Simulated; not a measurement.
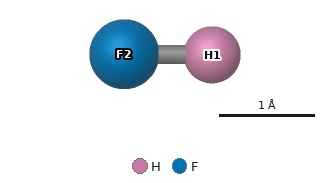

Figure 1. The input geometry (ball-and-stick view, seen on its broad side; atoms are numbered from 1 in the order of the input). Bond lengths as drawn: F–H 0.93 Å.

## Run report: HF, geometry relaxation

System: HF.
Method: RKS PBE0-D4/def2-TZVP.

Figures and captions count atoms from 1; the log counts them from 0 in places.

Input file:
```yaml
crystal:
  periodic: [false, false, false]
  atoms:
    - {symbol: H, position_ang: [1.151003, 1.857501, 0.121590]}
    - {symbol: F, position_ang: [1.439144, 1.660258, 0.980830]}
basis:
  gaussian: {orbitals: def2-TZVP}
hamiltonian: {xc: pbe0, dispersion: d4}
relax: {f_tol: 0.005, max_steps: 200}
```

Machine: 4 threads of Arm Neoverse V1, 23 GiB of memory available, shared host.

Run as:
```bash
dft run in.yaml --threads 4 --pin off --events-out ev --progress --plain --max-ram 9574MiB
```

What the program printed:
```
Functional definition: PBE0
  name "PBE0"
  cite "Adamo & Barone, J. Chem. Phys. 110, 6158 (1999) doi:10.1063/1.478522"
  cite "Perdew, Burke & Ernzerhof, Phys. Rev. Lett. 77, 3865 (1996) doi:10.1103/PhysRevLett.77.3865"
  parent pbe
  parameter a = 0.25
  parameter kappa = 0.804
  parameter beta = 0.06672455060314922
  exchange = (1 - a)*pbe_x(kappa = kappa, mu = beta*pi^2/3) + a*exact_x
  correlation = pbe_c(beta = beta)
200 factors; their error is unknown
mean field evaluation 1: about -2730.4203 eV, gradient 3.2e1 eV
mean field evaluation 2: about -2729.1386 eV, gradient 4.6e1 eV
mean field evaluation 4: about -2731.7873 eV, gradient 1.3e-1 eV
mean field evaluation 8: about -2731.8001 eV, gradient 1.2e-2 eV
mean field -2731.80005206 eV, -100.3918002326 hartree, gradient 6.9e-6 eV, S^2 0.000000; 0 other end points of the search recorded, 0 dependent functions left out
the calculation of the forces begins
reference -2731.80006061 eV, -100.3918005467 hartree; 5, 5 occupied and 32, 32 virtual orbitals, 200 factors
relax step   1: F+E_penalty+E_count = -2731.80156779 eV  Δ(F+E_penalty+E_count) = +0.000e0 eV  max|allowed force component| = 4.067e-1 eV/Å  Δτ_max = 0.0000 Å  (21 SCF iters, accepted)
these checks for a lower state are left out or cut short: starts, cluster_reference, orbital_swaps, neighbouring_geometries, increment
200 factors; their error is unknown
mean field evaluation 16: about -2731.7889 eV, gradient 4.1e-4 eV
mean field -2731.80163022 eV, -100.3918582289 hartree, gradient 2.5e-5 eV, S^2 0.000000; 0 other end points of the search recorded, 0 dependent functions left out
the calculation of the forces begins
reference -2731.80163868 eV, -100.3918585398 hartree; 5, 5 occupied and 32, 32 virtual orbitals, 200 factors
relax step   2: F+E_penalty+E_count = -2731.80314401 eV  Δ(F+E_penalty+E_count) = -1.576e-3 eV  max|allowed force component| = 8.464e-2 eV/Å  Δτ_max = 0.0030 Å  (25 SCF iters, accepted)
these checks for a lower state are left out or cut short: starts, cluster_reference, orbital_swaps, neighbouring_geometries, increment
200 factors; their error is unknown
mean field -2731.80169995 eV, -100.3918607915 hartree, gradient 2.5e-5 eV, S^2 0.000000; 0 other end points of the search recorded, 0 dependent functions left out
the calculation of the forces begins
reference -2731.80170839 eV, -100.3918611016 hartree; 5, 5 occupied and 32, 32 virtual orbitals, 200 factors
relax step   3: F+E_penalty+E_count = -2731.80321324 eV  Δ(F+E_penalty+E_count) = -6.923e-5 eV  max|allowed force component| = 1.643e-3 eV/Å  Δτ_max = 0.0008 Å  (25 SCF iters, accepted)
200 factors; their error is unknown
mean field evaluation 32: about -2731.7890 eV, gradient 2.0e-5 eV
```

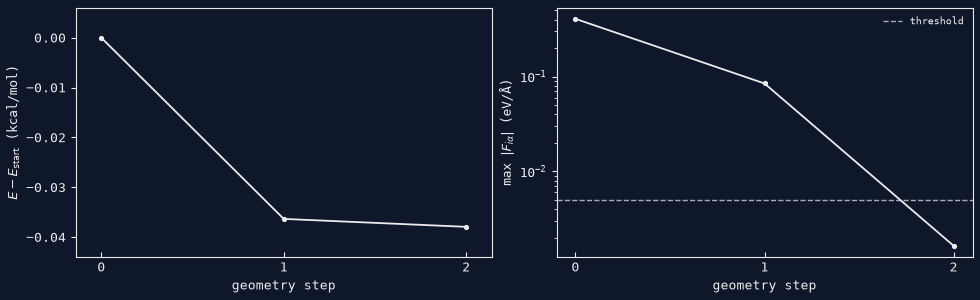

Figure 2. Progress of the relaxation, step by step (the first geometry is step 0 here and step 1 in the log). No atom moves by more than 0.005 Å after the best rigid fit. Among the contacts that change: H1–F2 0.927 → 0.920 Å. After 2 geometry steps the energy has fallen by 0.04 kcal/mol. The largest force component goes from 0.41 to 0.0016 eV/Å. (Atoms are counted from 1 in the order of the input.)

```
mean field -2731.80169995 eV, -100.3918607915 hartree, gradient 2.5e-5 eV, S^2 0.000000; 1 other end points of the search recorded, 0 dependent functions left out
the calculation of the forces begins
reference -2731.80170839 eV, -100.3918611016 hartree; 5, 5 occupied and 32, 32 virtual orbitals, 200 factors
Total energy: -2731.80322167 eV, -100.3919167137 hartree
Atom 0 at     1.152162     1.856708     0.125045 Å, force    -0.000551     0.000377    -0.001643 eV/Å
Atom 1 at     1.437985     1.661051     0.977375 Å, force     0.000551    -0.000377     0.001643 eV/Å
Dipole moment:    -0.124521     0.085239    -0.371324 e Å
```

Trajectory as extended XYZ (Å, eV, eV/Å), 3 frames, from step=1 to step=3:
```
2
Properties=species:S:1:pos:R:3:forces:R:3 step=1 energy=-2731.80157
H     1.1510    1.8575    0.1216    0.1364  -0.0934   0.4067
F     1.4391    1.6603    0.9808   -0.1364   0.0934  -0.4067
2
Properties=species:S:1:pos:R:3:forces:R:3 step=2 energy=-2731.80314
H     1.1519    1.8569    0.1243    0.0284  -0.0194   0.0846
F     1.4382    1.6609    0.9781   -0.0284   0.0194  -0.0846
2
Properties=species:S:1:pos:R:3:forces:R:3 step=3 energy=-2731.80321
H     1.1522    1.8567    0.1250   -0.0006   0.0004  -0.0016
F     1.4380    1.6611    0.9774    0.0006  -0.0004   0.0016
```

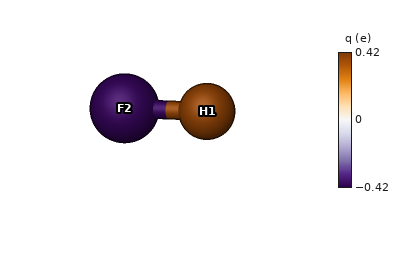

Figure 3. Mulliken charges, as the colour of each atom (ball-and-stick view, seen at a tilt; atoms are numbered from 1 in the order of the input). By element: H +0.40 and F −0.40 e.

Key numbers:

```csv
quantity,value
outcome,converged
total energy,−2731.8032 eV
mean-field energy,−2731.8017 eV
dispersion energy,−0.0015 eV
SCF solution under orbital rotations,stable
largest force (length of the vector) at the end,0.002 eV/Å
dipole moment,1.93 D
peak memory,0.52 GiB
```

The PBE0-D4/def2-TZVP relaxation behind this (2 atoms in its input) needed 0.45 s of wall time on 4 threads of Arm Neoverse V1. The machine was shared, so the time is rough. The program was a development build.
